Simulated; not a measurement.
# Cost against accuracy in the optics of VCl2O (model structure), part 2 of 2

Settings are changed, step by step, from a base run on VCl2O (model structure). The cell was made here by substitution or stacking, whether or not such a phase is known.

DFT, PBE+U, plane-wave PAW, default files, scalar-relativistic, independent-particle optical response without local fields.

So far. Step 4 (Sum at the mesh points, 18×18×1): The static polarisability stays at 3.70 Å and the least direct gap stays at 1.10 eV, in 52 % of the base run's time. Step 5 (Uniaxial strain, x +6.0 %): The static polarisability goes from 3.70 to 4.17 Å, the least direct gap goes from 1.10 to 0.869 eV, the onset goes from 1.16 to 1.01 eV and the strongest peak goes from 4.29 to 4.50 eV, in 76 % of the base run's time.

## (7) Spin-orbit coupling

Does spin-orbit coupling matter here? It needs spinor wave functions, so it costs several times more.

This step: DFT, PBE+U, plane-wave PAW, default files, with spin-orbit coupling, independent-particle optical response without local fields.

Contents of input.yaml:

```yaml
crystal:
  lattice:
    - [5.0447107702, 0.1002279413, 0.0]
    - [-2.5161561268, 2.4726759958, 0.0]
    - [0.0, 0.0, 18.32]
  atoms:
    - { symbol: V, position: [0.00022274, 0.5001259625, 0.5], spin: 2.0, spin_axis: [0.0, 0.0, 1.0] }
    - { symbol: Cl, position: [0.0002227474, 0.0001257355, 0.4093658735] }
    - { symbol: Cl, position: [0.0002227326, 0.0001261895, 0.5906341265] }
    - { symbol: O, position: [0.50022274, 0.0001259625, 0.5] }
magnetization:
  noncollinear: true
  spin_orbit: true
kpoints:
  mp_grid: { grid: [10, 10, 1] }
scf:
  occupations: { method: gaussian, width: 0.02 }
hamiltonian:
  xc: pbe
  pseudopotentials: { kind: paw_fr }
  hubbard: [{ species: V, l: d, u_eff: 3.25 }]
output:
  optics:
    e_range: [0, 10]
    de: 0.05
    sigma: 0.1
    nscf_kmesh: { grid: [18, 18, 1] }
    bands: { spectra_wanted_up_to: 10 }
```

On the command line:

```sh
> dft run input.yaml --threads 4 --pin off --max-ram 8192MiB --backend cpu --events-out ev --progress --plain --runs-dir out
```

Numbers of over 12 decimals in the logs are rounded to 6 here.

The log of the run:

```text
[...]
Warning: scf.convergence.dr2_threshold = 1e-7 eV is looser than 1e-11 eV, the default for `output.optics` on PAW and all-electron files: empty levels that such a close leaves unsettled move lines of the spectra; set scf.convergence.dr2_threshold to the tightest value that every SCF of the run reaches
[...]
Crystal: 4 atoms, lattice volume = 233.143 Å³
Basis set: ecut = 420 eV, 4543 PW (Γ)
Bands: 42, of which v1, the nominal top of the filled ones, is band 33 counted from 1 (32 counted from 0)
[...]
k-points: 52 of 100
[...]
SCF 1 converged in 25 iterations: F = -5640.145883 eV  dr2 = 5.23e-9
[...]
SCF converged after 25 iterations
Magnetization: |M| = 0.9993 μB,  M = (-0.0000, -0.0000, +0.9993) μB
[...]
Free energy (F): -5640.145883 eV
[...]
Fermi energy:    -3.446046 eV
[...]
(head of the table of spectra)
# eps_inf(xx yy zz) = 3.542304 3.570478 2.304917
# eps_inf_bands = all
# eps_inf_summed_bands(xx yy zz) = 3.442165 3.470121 2.201420
# eps_inf_completed(xx yy zz) = 3.542304 3.570478 2.304917
# k_sum = mesh_cells
# eps2_relative_error = 0.0011
# eps_inf_relative_error = 0.0044
# f_sum_n_eff(xx yy zz) = 15.772474 15.777156 15.005730 of n_electrons = 33.000000
# f_sum_n_eff_momentum_only(xx yy zz) = 16.309485 16.279534 16.202109
# n_bands = 71
# n_bands_set_by = photon_energy
# valid_up_to_ev = 12.782956
# evaluated_top_ev = 81.150000
# all_electron_strengths = true
# band_completion = completed
# lanczos_steps = 13
# wanted_up_to_ev = 10.000000
# change_inside_cells = 0.0027 (estimated)
```

Elapsed: 13 min, on 4 threads of Intel Xeon 6975P-C (Granite Rapids), shared host; peak memory 6 GiB.

This step gave:

| Property | Result |
| --- | --- |
| magnetization | 0.9993 μB |
| absolute magnetization | 1.474 μB |
| static polarisability along x | 3.706 Å |
| onset (0.5 % absorbance, or the direct gap if higher) | 1.153 eV |
| strongest absorbance peak | 4.272 eV |
| peak absorbance | 8.943 % |
| least direct gap on the mesh | 1.101 eV |
| bands summed | 71 |
| spectra valid up to | 12.78 eV |
| program's estimate of the k-sum error in Im epsilon | 0.11 % |
| electrons in the f-sum | 15.77 |

The absorbance of the free sheet, E ∥ x has structure finer than the step of the table below, so its rows give means over 0.5 eV, whole bins alone (the curve runs from 0 to 10 eV). Peaks (eV: height): base run 1.95: 5.30, 2.95: 6.68, 4.30: 8.92, 4.75: 8.08, 5.85: 7.23, 6.30: 6.83, 9.40: 4.13; spin-orbit coupling 1.95: 5.28, 2.95: 6.65, 4.25: 8.87, 4.75: 8.04, 5.85: 7.20, 6.30: 6.82, 9.40: 4.12.

The runs together, line E ∥ x. Absorbance of the free sheet, E ∥ x against photon energy; means over each step:

```
photon energy (eV)  base run (%)  spin-orbit coupling (%)
               0.5             0                        0
               1.0         0.216                    0.229
               1.5          3.40                     3.39
               2.0          4.38                     4.37
               2.5          2.63                     2.65
               3.0          5.92                     5.91
               3.5          4.45                     4.45
               4.0          4.92                     4.98
               4.5          7.55                     7.47
               5.0          6.31                     6.32
               5.5          6.39                     6.40
               6.0          6.45                     6.43
               6.5          5.53                     5.54
               7.0          4.04                     4.05
               7.5          2.66                     2.66
               8.0          2.40                     2.41
               8.5          1.59                     1.59
               9.0          1.99                     2.00
               9.5          3.69                     3.68
```

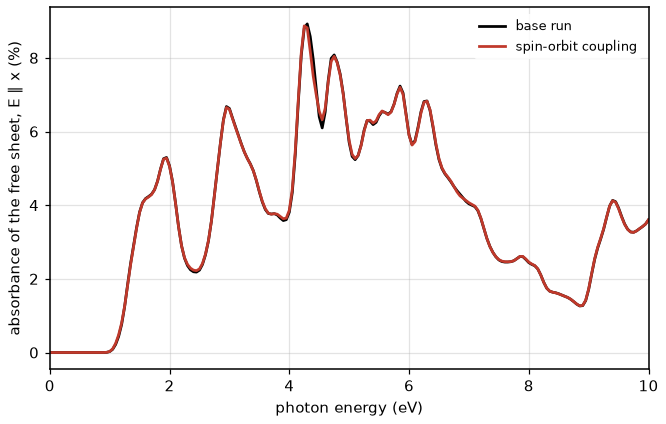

Absorbance of the free sheet, E ∥ x, plotted against photon energy.

The static polarisability hardly moves (3.705 to 3.706 Å), the least direct gap stays at 1.10 eV, the onset goes from 1.16 to 1.15 eV and the strongest peak goes from 4.29 to 4.27 eV, at 6.4 times the base run's time.

## (8) Cutoff, 300 eV

The plane-wave cutoff bounds the basis of the wave functions.

This step: DFT, PBE+U, plane-wave PAW, default files, scalar-relativistic, independent-particle optical response without local fields.

input.yaml, the sections that differ from step 7:

```yaml
crystal:
  lattice:
    - [5.0447107702, 0.1002279413, 0.0]
    - [-2.5161561268, 2.4726759958, 0.0]
    - [0.0, 0.0, 18.32]
  atoms:
    - { symbol: V, position: [0.00022274, 0.5001259625, 0.5], spin: 2.0 }
    - { symbol: Cl, position: [0.0002227474, 0.0001257355, 0.4093658735] }
    - { symbol: Cl, position: [0.0002227326, 0.0001261895, 0.5906341265] }
    - { symbol: O, position: [0.50022274, 0.0001259625, 0.5] }
magnetization:
  spin_polarized: true
hamiltonian:
  xc: pbe
  pseudopotentials: { kind: paw }
  hubbard: [{ species: V, l: d, u_eff: 3.25 }]
basis:
  ecutwfc: 300
# kpoints, scf, output: as in step 7
```

The log of the run:

```text
[...]
Warning: basis.ecutwfc = 300 eV is below the records' recommended 420 eV, and the density's cutoff is lower with it unless basis.ecutrho_ratio is high enough to keep the records' density cutoff: compare with a run at a higher cutoff
[...]
Crystal: 4 atoms, lattice volume = 233.143 Å³
Basis set: ecut = 300 eV, 2701 PW (Γ)
Bands: 22, of which v1, the nominal top of the filled ones, is band 17 counted from 1 (16 counted from 0)
[...]
k-points: 52 of 100
[...]
SCF 1 converged in 19 iterations: F = -5639.380966 eV  dr2 = 5.03e-12
[...]
SCF converged after 19 iterations
Magnetization: 1.0000 μB (17.0000 up, 16.0000 down)
[...]
Free energy (F): -5639.380966 eV
[...]
Fermi energy:    -3.463820 eV
[...]
(head of the table of spectra)
# eps_inf(xx yy zz) = 3.581641 3.610721 2.310391
# eps_inf_bands = all
# eps_inf_summed_bands(xx yy zz) = 3.500388 3.529335 2.221570
# eps_inf_completed(xx yy zz) = 3.581641 3.610721 2.310391
# k_sum = mesh_cells
# eps2_relative_error = 0.0008
# eps_inf_relative_error = 0.0043
# f_sum_n_eff(xx yy zz) = 16.540240 16.551473 15.534860 of n_electrons = 33.000000
# f_sum_n_eff_momentum_only(xx yy zz) = 17.313243 17.298701 16.910443
# n_bands = 37
# n_bands_set_by = photon_energy
# valid_up_to_ev = 13.465305
# evaluated_top_ev = 81.650000
# all_electron_strengths = true
# band_completion = completed
# lanczos_steps = 10
# wanted_up_to_ev = 10.000000
# change_inside_cells = 0.0021 (estimated)
```

Elapsed: 62 s, on 4 threads; peak memory 3.9 GiB; 4 min of CPU time.

Numbers from this step:

* magnetization: 1.0000 μB
* absolute magnetization: 1.483 μB
* site moments: 0.8577, -0.03216, -0.03216, -0.1338 μB
* static polarisability along x: 3.764 Å
* onset (0.5 % absorbance, or the direct gap if higher): 1.136 eV
* strongest absorbance peak: 4.270 eV
* peak absorbance: 8.938 %
* least direct gap on the mesh: 1.080 eV
* bands summed: 37
* spectra valid up to: 13.47 eV
* program's estimate of the k-sum error in Im epsilon: 0.08 %
* electrons in the f-sum: 16.54

The absorbance of the free sheet, E ∥ x has structure finer than the step of the table below, so its rows give means over 0.5 eV, whole bins alone (the curve runs from 0 to 10 eV). Peaks (eV: height): base run 1.95: 5.30, 2.95: 6.68, 4.30: 8.92, 4.75: 8.08, 5.85: 7.23, 6.30: 6.83, 9.40: 4.13; cutoff, 300 eV 1.90: 5.33, 2.95: 6.70, 4.25: 8.89, 4.70: 7.99, 5.85: 7.21, 9.40: 4.17.

The runs together, line E ∥ x. Absorbance of the free sheet, E ∥ x against photon energy; means over each step:

```
photon energy (eV)  base run (%)  cutoff, 300 eV (%)
               0.5             0                   0
               1.0         0.216               0.282
               1.5          3.40                3.55
               2.0          4.38                4.32
               2.5          2.63                2.66
               3.0          5.92                5.94
               3.5          4.45                4.40
               4.0          4.92                5.09
               4.5          7.55                7.45
               5.0          6.31                6.18
               5.5          6.39                6.41
               6.0          6.45                6.47
               6.5          5.53                5.45
               7.0          4.04                4.02
               7.5          2.66                2.62
               8.0          2.40                2.44
               8.5          1.59                1.56
               9.0          1.99                1.99
               9.5          3.69                3.73
```

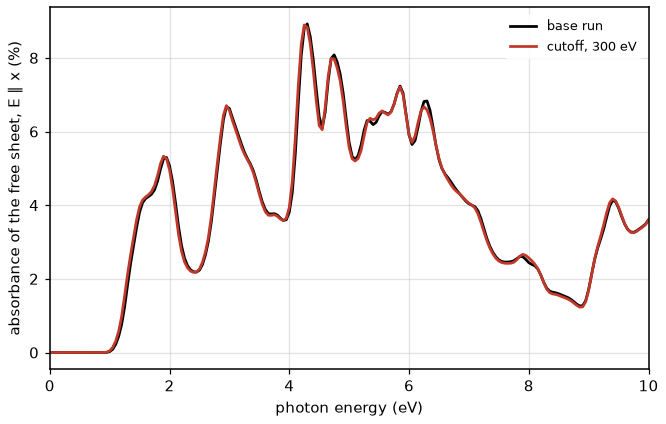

Absorbance of the free sheet, E ∥ x, plotted against photon energy.

The static polarisability goes from 3.70 to 3.76 Å, the least direct gap goes from 1.10 to 1.08 eV, the onset goes from 1.16 to 1.14 eV and the strongest peak goes from 4.29 to 4.27 eV, in 52 % of the base run's time.

## (9) Runs side by side

Missteps, static runs and runs along another axis are left out of this table.

Times are for 4 threads of Intel Xeon 6975P-C (Granite Rapids), shared host. Results by setting:

```
no.                                                run  static polarisability along x (Å)  least direct gap on the mesh (eV)    time  memory (GiB)
  1                                           spectrum                              3.705                              1.103   2 min           4.0
  2  sum at the mesh points, 18×18×1 (k not converged)                              3.703                              1.103    62 s           4.0
  3                          uniaxial strain, x +6.0 %                              4.169                             0.8690    91 s           4.4
  4                                spin-orbit coupling                              3.706                              1.101  13 min           6.0
  5                                     cutoff, 300 eV                              3.764                              1.080    62 s           3.9
```

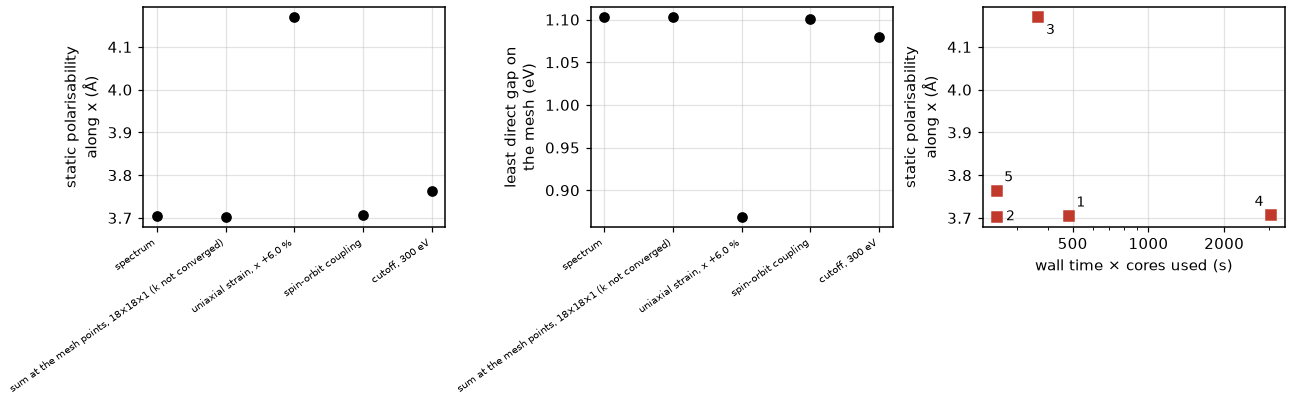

The series as plots; the last panel sets the first result against cost, with the runs numbered as in the table.

## (10) What came out

| Property | Result |
| --- | --- |
| static polarisability along x | 3.70 Å |
| onset (0.5 % absorbance, or the direct gap if higher) | 1.16 eV |
| strongest absorbance peak | 4.29 eV |
| peak absorbance | 8.94 % |

In words: The static polarisability, missteps apart, moves most in “uniaxial strain, x +6.0 %” (+13 %) and “cutoff, 300 eV” (+2 %). It changes by under 1 % in “sum at the mesh points, 18×18×1” and “spin-orbit coupling”. In the base run the highest peak of the absorbance is 8.9 % of normally incident light, at 4.29 eV (E ∥ x, up to 10 eV). Across the runs of step 9 the static polarisability along x runs from 3.70 Å (sum at the mesh points, 18×18×1 (k not converged)) to 4.17 Å (uniaxial strain, x +6.0 %), while the wall time spans a factor of 12. Excitons and phonon-assisted transitions are missing, and so are local fields. In the base run ε includes the program's bounded estimate of what the bands above those summed add. The magnetic state comes from one start and need not be the lowest. In the base run the cell is 18.3 Å high, and the in-plane polarisability is (ε − 1) times that height over 4π; a run in another cell uses its own height.

[Logs are printed without paths, hosts, clocks, repeated set-up lines and the standing remarks that a program may print on its own settings, such as how far it seeks lower states.]

[Hosts, paths, dates, database ids (printed as entryN), source tags and the programs' standing remarks are cut or masked in the printed files.]
